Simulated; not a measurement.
# Run report: C2H9ClInN, molecular dynamics (part 1 of 4)

System: C2H9ClInN.
Method: RKS PBE/def2-SVP.

The geometry comes from this level: PBE0-D4/def2-TZVP. Figures and captions count atoms from 1; the log counts them from 0 in places.

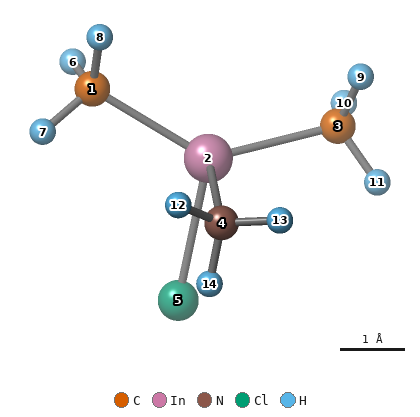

Figure 1. The structure as given in the input (ball-and-stick view, seen at a tilt; atoms are numbered from 1 in the order of the input). Sticks mark near contacts. Bond lengths as drawn: Cl–In 2.42 Å, C–H 1.09 Å, C–In 2.15 Å, H–N 1.01 to 1.02 Å and In–N 2.38 Å.

Key numbers

- outcome: finished
- mean temperature over the second half: 376 K
- trajectory: 50 steps, 25 fs
- ensemble: nvt_langevin
- temperature in the input: 500 K
- time step: 0.5 fs
- potential energy (last step): −21392.0394 eV
- SCF solution under orbital rotations (last step): stable
- largest force (length of the vector) (last step): 2.243 eV/Å
- dipole moment (last step): 5.17 D
- hardware: 4 threads of AMD EPYC, 15 GiB of memory available, shared host
- wall time: 29 s (CPU time 1.8 min)
- peak memory: 0.57 GiB

Notes

So short a trajectory is not equilibrated. The logged temperature at the start can lie below the typed one, since it is counted over all degrees of freedom.

Input
```yaml
crystal:
  periodic: [false, false, false]
  atoms:
    - {symbol: C, position_ang: [-1.863762, 1.216563, 0.138983]}
    - {symbol: In, position_ang: [0.167642, 0.538952, -0.017675]}
    - {symbol: C, position_ang: [1.754755, 0.134904, 1.370871]}
    - {symbol: N, position_ang: [-0.142307, -1.612473, -0.997405]}
    - {symbol: Cl, position_ang: [1.086660, 1.158288, -2.172740]}
    - {symbol: H, position_ang: [-1.889840, 2.260094, 0.456278]}
    - {symbol: H, position_ang: [-2.345341, 1.144654, -0.837209]}
    - {symbol: H, position_ang: [-2.426263, 0.624437, 0.863433]}
    - {symbol: H, position_ang: [1.421689, -0.522524, 2.176306]}
    - {symbol: H, position_ang: [2.113165, 1.064940, 1.814627]}
    - {symbol: H, position_ang: [2.586467, -0.334033, 0.843195]}
    - {symbol: H, position_ang: [-1.102437, -1.919314, -1.099254]}
    - {symbol: H, position_ang: [0.394320, -2.368170, -0.588354]}
    - {symbol: H, position_ang: [0.232353, -1.415420, -1.922155]}
basis:
  gaussian: {orbitals: def2-SVP}
hamiltonian: {xc: {name: PBE}}
md: {timestep: 0.5 fs, n_steps: 50, ensemble: nvt_langevin, temperature: 500, initial_velocities: maxwell_boltzmann, friction: 0.01, seed: 579}
```

Command:
```bash
dft run in.yaml --threads 4 --pin off --events-out ev --progress --plain --max-ram 11315MiB
```

Log
```
Functional definition: PBE
  name "PBE"
  cite "Perdew, Burke & Ernzerhof, Phys. Rev. Lett. 77, 3865 (1996) doi:10.1103/PhysRevLett.77.3865"
  parent pbe
  parameter kappa = 0.804
  parameter beta = 0.06672455060314922
  exchange = pbe_x(kappa = kappa, mu = beta*pi^2/3)
  correlation = pbe_c(beta = beta)
1521 factors; their error is unknown
mean field evaluation 1: about -21371.3572 eV, gradient 9.4e1 eV
mean field evaluation 2: about -21338.5869 eV, gradient 1.4e2 eV
mean field evaluation 4: about -21392.1036 eV, gradient 1.1e1 eV
mean field evaluation 8: about -21392.4121 eV, gradient 2.2e-1 eV
mean field evaluation 16: about -21392.3609 eV, gradient 7.0e-5 eV
mean field -21392.36089423 eV, -786.1547626000 hartree, gradient 7.0e-5 eV, S^2 0.000000; 0 other end points of the search recorded, 0 dependent functions left out
the calculation of the forces begins
reference -21392.36094548 eV, -786.1547644835 hartree; 33, 33 occupied and 98, 98 virtual orbitals, 1521 factors
md step     0: t =     0.00 fs  T =   464.3 K  F+E_penalty+E_count = -21392.36089423 eV  E_kin = 0.840190 eV  (26 SCF iters)
these checks for a lower state are left out or cut short: starts, cluster_reference, orbital_swaps, neighbouring_geometries, increment
1521 factors; their error is unknown
mean field -21392.32947375 eV, -786.1536079187 hartree, gradient 2.5e-5 eV, S^2 0.000000; 0 other end points of the search recorded, 0 dependent functions left out
the calculation of the forces begins
reference -21392.32952493 eV, -786.1536097996 hartree; 33, 33 occupied and 98, 98 virtual orbitals, 1521 factors
md step     1: t =     0.50 fs  T =   423.9 K  F+E_penalty+E_count = -21392.32947375 eV  E_kin = 0.767126 eV  (29 SCF iters)
[... from here on the SCF iterations and repeated set-up lines of each step are left out, up to the last step ...]
md step     2: t =     1.00 fs  T =   389.5 K  F+E_penalty+E_count = -21392.26728758 eV  E_kin = 0.704879 eV  (29 SCF iters)
md step     3: t =     1.50 fs  T =   345.4 K  F+E_penalty+E_count = -21392.20340940 eV  E_kin = 0.625012 eV  (29 SCF iters)
md step     4: t =     2.00 fs  T =   316.1 K  F+E_penalty+E_count = -21392.17155566 eV  E_kin = 0.572085 eV  (30 SCF iters)
md step     5: t =     2.50 fs  T =   339.2 K  F+E_penalty+E_count = -21392.18009075 eV  E_kin = 0.613911 eV  (30 SCF iters)
md step     6: t =     3.00 fs  T =   355.3 K  F+E_penalty+E_count = -21392.21012475 eV  E_kin = 0.642987 eV  (29 SCF iters)
md step     7: t =     3.50 fs  T =   351.9 K  F+E_penalty+E_count = -21392.23778642 eV  E_kin = 0.636833 eV  (30 SCF iters)
md step     8: t =     4.00 fs  T =   353.8 K  F+E_penalty+E_count = -21392.25000296 eV  E_kin = 0.640292 eV  (30 SCF iters)
md step     9: t =     4.50 fs  T =   354.6 K  F+E_penalty+E_count = -21392.24312741 eV  E_kin = 0.641624 eV  (31 SCF iters)
md step    10: t =     5.00 fs  T =   336.0 K  F+E_penalty+E_count = -21392.22340590 eV  E_kin = 0.608075 eV  (31 SCF iters)
md step    11: t =     5.50 fs  T =   313.5 K  F+E_penalty+E_count = -21392.19940307 eV  E_kin = 0.567300 eV  (31 SCF iters)
md step    12: t =     6.00 fs  T =   296.6 K  F+E_penalty+E_count = -21392.17658741 eV  E_kin = 0.536676 eV  (30 SCF iters)
md step    13: t =     6.50 fs  T =   299.0 K  F+E_penalty+E_count = -21392.16169027 eV  E_kin = 0.541070 eV  (32 SCF iters)
md step    14: t =     7.00 fs  T =   291.3 K  F+E_penalty+E_count = -21392.15257428 eV  E_kin = 0.527136 eV  (32 SCF iters)
md step    15: t =     7.50 fs  T =   312.0 K  F+E_penalty+E_count = -21392.15138862 eV  E_kin = 0.564528 eV  (32 SCF iters)
md step    16: t =     8.00 fs  T =   331.3 K  F+E_penalty+E_count = -21392.16244161 eV  E_kin = 0.599537 eV  (30 SCF iters)
md step    17: t =     8.50 fs  T =   330.5 K  F+E_penalty+E_count = -21392.18264284 eV  E_kin = 0.598051 eV  (29 SCF iters)
md step    18: t =     9.00 fs  T =   364.8 K  F+E_penalty+E_count = -21392.20604872 eV  E_kin = 0.660241 eV  (30 SCF iters)
md step    19: t =     9.50 fs  T =   390.6 K  F+E_penalty+E_count = -21392.22409307 eV  E_kin = 0.706778 eV  (31 SCF iters)
md step    20: t =    10.00 fs  T =   388.6 K  F+E_penalty+E_count = -21392.22754282 eV  E_kin = 0.703206 eV  (30 SCF iters)
md step    21: t =    10.50 fs  T =   373.7 K  F+E_penalty+E_count = -21392.21017796 eV  E_kin = 0.676313 eV  (29 SCF iters)
md step    22: t =    11.00 fs  T =   372.3 K  F+E_penalty+E_count = -21392.17347715 eV  E_kin = 0.673799 eV  (29 SCF iters)
md step    23: t =    11.50 fs  T =   361.7 K  F+E_penalty+E_count = -21392.13715694 eV  E_kin = 0.654509 eV  (29 SCF iters)
md step    24: t =    12.00 fs  T =   341.7 K  F+E_penalty+E_count = -21392.12236647 eV  E_kin = 0.618293 eV  (30 SCF iters)
md step    25: t =    12.50 fs  T =   347.3 K  F+E_penalty+E_count = -21392.13828640 eV  E_kin = 0.628573 eV  (30 SCF iters)
md step    26: t =    13.00 fs  T =   401.1 K  F+E_penalty+E_count = -21392.17760933 eV  E_kin = 0.725799 eV  (30 SCF iters)
md step    27: t =    13.50 fs  T =   429.4 K  F+E_penalty+E_count = -21392.21363637 eV  E_kin = 0.777131 eV  (31 SCF iters)
md step    28: t =    14.00 fs  T =   422.1 K  F+E_penalty+E_count = -21392.22406919 eV  E_kin = 0.763900 eV  (29 SCF iters)
md step    29: t =    14.50 fs  T =   393.1 K  F+E_penalty+E_count = -21392.20521701 eV  E_kin = 0.711287 eV  (32 SCF iters)
md step    30: t =    15.00 fs  T =   381.9 K  F+E_penalty+E_count = -21392.16376215 eV  E_kin = 0.691182 eV  (32 SCF iters)
md step    31: t =    15.50 fs  T =   370.4 K  F+E_penalty+E_count = -21392.11042255 eV  E_kin = 0.670364 eV  (32 SCF iters)
md step    32: t =    16.00 fs  T =   326.7 K  F+E_penalty+E_count = -21392.06078930 eV  E_kin = 0.591127 eV  (32 SCF iters)
md step    33: t =    16.50 fs  T =   296.4 K  F+E_penalty+E_count = -21392.02886072 eV  E_kin = 0.536306 eV  (29 SCF iters)
md step    34: t =    17.00 fs  T =   279.4 K  F+E_penalty+E_count = -21392.02503746 eV  E_kin = 0.505533 eV  (31 SCF iters)
md step    35: t =    17.50 fs  T =   294.2 K  F+E_penalty+E_count = -21392.04806685 eV  E_kin = 0.532481 eV  (31 SCF iters)
md step    36: t =    18.00 fs  T =   342.3 K  F+E_penalty+E_count = -21392.08981916 eV  E_kin = 0.619479 eV  (31 SCF iters)
md step    37: t =    18.50 fs  T =   369.3 K  F+E_penalty+E_count = -21392.13924937 eV  E_kin = 0.668350 eV  (28 SCF iters)
md step    38: t =    19.00 fs  T =   410.1 K  F+E_penalty+E_count = -21392.17837266 eV  E_kin = 0.742063 eV  (31 SCF iters)
md step    39: t =    19.50 fs  T =   408.3 K  F+E_penalty+E_count = -21392.19029923 eV  E_kin = 0.738879 eV  (30 SCF iters)
md step    40: t =    20.00 fs  T =   400.5 K  F+E_penalty+E_count = -21392.16928556 eV  E_kin = 0.724709 eV  (30 SCF iters)
md step    41: t =    20.50 fs  T =   390.3 K  F+E_penalty+E_count = -21392.12366728 eV  E_kin = 0.706227 eV  (30 SCF iters)
md step    42: t =    21.00 fs  T =   376.0 K  F+E_penalty+E_count = -21392.07432084 eV  E_kin = 0.680483 eV  (30 SCF iters)
md step    43: t =    21.50 fs  T =   343.9 K  F+E_penalty+E_count = -21392.04478126 eV  E_kin = 0.622348 eV  (28 SCF iters)
md step    44: t =    22.00 fs  T =   359.5 K  F+E_penalty+E_count = -21392.05169306 eV  E_kin = 0.650573 eV  (29 SCF iters)
md step    45: t =    22.50 fs  T =   378.4 K  F+E_penalty+E_count = -21392.08786291 eV  E_kin = 0.684678 eV  (29 SCF iters)
md step    46: t =    23.00 fs  T =   404.4 K  F+E_penalty+E_count = -21392.12614299 eV  E_kin = 0.731777 eV  (30 SCF iters)
md step    47: t =    23.50 fs  T =   428.1 K  F+E_penalty+E_count = -21392.14585862 eV  E_kin = 0.774629 eV  (30 SCF iters)
md step    48: t =    24.00 fs  T =   429.0 K  F+E_penalty+E_count = -21392.13776665 eV  E_kin = 0.776375 eV  (32 SCF iters)
md step    49: t =    24.50 fs  T =   414.4 K  F+E_penalty+E_count = -21392.09962468 eV  E_kin = 0.749829 eV  (30 SCF iters)
these checks for a lower state are left out or cut short: starts, cluster_reference, orbital_swaps, neighbouring_geometries, increment
1521 factors; their error is unknown
mean field -21392.03938249 eV, -786.1429472613 hartree, gradient 9.0e-6 eV, S^2 0.000000; 0 other end points of the search recorded, 0 dependent functions left out
the calculation of the forces begins
reference -21392.03943278 eV, -786.1429491096 hartree; 33, 33 occupied and 98, 98 virtual orbitals, 1521 factors
1521 factors; their error is unknown
mean field evaluation 416: about -21392.0953 eV, gradient 2.8e-1 eV
mean field -21392.03938249 eV, -786.1429472613 hartree, gradient 1.0e-5 eV, S^2 0.000000; 1 other end points of the search recorded, 0 dependent functions left out
the calculation of the forces begins
reference -21392.03943278 eV, -786.1429491096 hartree; 33, 33 occupied and 98, 98 virtual orbitals, 1521 factors
md step    50: t =    25.00 fs  T =   391.9 K  F+E_penalty+E_count = -21392.03938249 eV  E_kin = 0.709204 eV  (30 SCF iters)
```

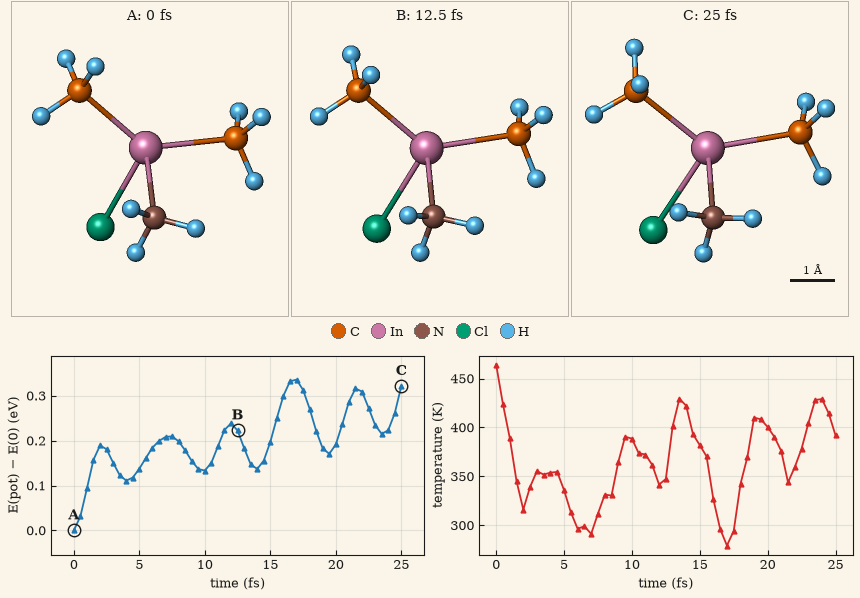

Figure 2. Frames of the molecular dynamics (ball-and-stick, seen at a tilt) above the curves, on which the letters mark them. The trajectory kept here has 51 frames over 25 fs. The temperature starts at 464 K, ranges from 279 to 464 K and averages 376 K over the second half. The potential energy ends 0.322 eV above its first value. After an unweighted best fit of the last frame on the first, the root-mean-square displacement is 0.26 Å, and H8 has moved furthest (0.47 Å).

```
Total energy: -21392.03943278 eV, -786.1429491096 hartree
Atom 0 at    -1.949076     1.177177     0.138637 Å, force     0.279719    -0.680355    -0.599366 eV/Å
Atom 1 at     0.203797     0.525859    -0.002194 Å, force    -0.903595     0.610808     0.054117 eV/Å
Atom 2 at     1.729748     0.115073     1.503993 Å, force     1.979922     0.627219     0.239731 eV/Å
Atom 3 at    -0.075049    -1.541141    -0.990444 Å, force    -2.162334    -0.575727    -0.161227 eV/Å
Atom 4 at     0.851935     1.113108    -2.356690 Å, force     0.147709    -0.063630     0.398367 eV/Å
Atom 5 at    -2.087063     2.014370     0.826377 Å, force    -0.072204     0.362863     0.288951 eV/Å
Atom 6 at    -2.270579     1.469673    -0.885607 Å, force     0.188212     0.157501     0.130867 eV/Å
Atom 7 at    -2.629212     0.341760     0.427752 Å, force     0.273153     0.058231     0.195620 eV/Å
Atom 8 at     1.405222    -0.519978     2.375522 Å, force     0.086079    -0.062856    -0.722136 eV/Å
Atom 9 at     2.083378     1.078955     2.024264 Å, force    -0.454231    -0.745921    -0.721225 eV/Å
Atom 10 at     2.700051    -0.285826     0.976028 Å, force    -1.516723     0.295656     0.921652 eV/Å
Atom 11 at    -1.103781    -1.720847    -1.287358 Å, force     1.977954     0.327186     0.460845 eV/Å
Atom 12 at     0.234678    -2.334615    -0.406704 Å, force     0.172007     0.030027    -0.500853 eV/Å
Atom 13 at     0.490844    -1.338094    -1.833214 Å, force     0.004332    -0.341003     0.014656 eV/Å
Dipole moment:    -0.247621    -0.970649     0.391588 e Å
```

Trajectory as extended XYZ (Å, eV, eV/Å), 51 frames, from step=0 to step=50
```
14
Properties=species:S:1:pos:R:3:forces:R:3 step=0 time_fs=0.0 energy=-21392.36089 temperature=464.3
C    -1.8638    1.2166    0.1390    0.1567  -0.0914  -0.0026
In    0.1676    0.5390   -0.0177   -0.0275   0.0721   0.1442
C     1.7548    0.1349    1.3709   -0.1469  -0.0009  -0.1054
N    -0.1423   -1.6125   -0.9974   -0.0077   0.3812   0.3571
Cl    1.0867    1.1583   -2.1727    0.1466   0.0810  -0.3593
H    -1.8898    2.2601    0.4563    0.0083   0.5365   0.1614
H    -2.3453    1.1447   -0.8372   -0.2496  -0.0385  -0.5000
H    -2.4263    0.6244    0.8634   -0.2865  -0.3060   0.3711
H     1.4217   -0.5225    2.1763   -0.1729  -0.3380   0.4108
H     2.1132    1.0649    1.8146    0.1709   0.4882   0.2143
H     2.5865   -0.3340    0.8432    0.4266  -0.2427  -0.2686
H    -1.1024   -1.9193   -1.0993   -0.6152  -0.2075  -0.0787
H     0.3943   -2.3682   -0.5884    0.3462  -0.4957   0.2493
H     0.2324   -1.4154   -1.9222    0.2510   0.1616  -0.5935
14
Properties=species:S:1:pos:R:3:forces:R:3 step=1 time_fs=0.5 energy=-21392.32947 temperature=423.9
C    -1.8651    1.2164    0.1394    0.2042  -0.5757  -0.0582
In    0.1688    0.5390   -0.0176   -0.0435   0.0957   0.1745
C     1.7540    0.1326    1.3760    0.1880   0.5167  -0.0037
N    -0.1424   -1.6088   -0.9953    0.9571   0.7024   0.4455
Cl    1.0822    1.1571   -2.1760    0.1515   0.0802  -0.3521
H    -1.8830    2.2453    0.4607   -0.0205   0.9816   0.3185
H    -2.3341    1.1544   -0.8423   -0.2886  -0.0517  -0.5178
H    -2.4279    0.6142    0.8593   -0.2543  -0.2467   0.2836
H     1.4141   -0.5205    2.1824   -0.1265  -0.3476   0.3940
H     2.1191    1.0810    1.8256   -0.0493  -0.0887  -0.0507
H     2.5902   -0.3314    0.8378    0.2609  -0.1774  -0.1118
H    -1.0780   -1.9161   -1.1030   -1.6881  -0.5193  -0.1946
H     0.3924   -2.3627   -0.5866    0.4294  -0.5645   0.3181
H     0.2396   -1.4135   -1.9159    0.2798   0.1949  -0.6451
14
Properties=species:S:1:pos:R:3:forces:R:3 step=2 time_fs=1.0 energy=-21392.26729 temperature=389.5
C    -1.8664    1.2162    0.1400    0.2011  -1.0269  -0.1162
In    0.1698    0.5390   -0.0175   -0.0570   0.1152   0.2025
C     1.7528    0.1306    1.3812    0.4970   0.9315   0.0614
N    -0.1423   -1.6052   -0.9932    1.9037   0.9867   0.5330
Cl    1.0779    1.1557   -2.1794    0.1549   0.0786  -0.3433
H    -1.8761    2.2331    0.4645   -0.0449   1.3624   0.4596
H    -2.3232    1.1625   -0.8481   -0.3094  -0.0597  -0.4913
H    -2.4305    0.6043    0.8569   -0.1978  -0.1591   0.1683
H     1.4058   -0.5187    2.1889   -0.0733  -0.3396   0.3625
H     2.1244    1.0970    1.8350   -0.2375  -0.5810  -0.2666
H     2.5943   -0.3290    0.8330    0.0846  -0.1102   0.0502
H    -1.0573   -1.9134   -1.1065   -2.6862  -0.8262  -0.3227
H     0.3912   -2.3586   -0.5842    0.4751  -0.5827   0.3519
H     0.2469   -1.4102   -1.9108    0.2896   0.2109  -0.6493
```
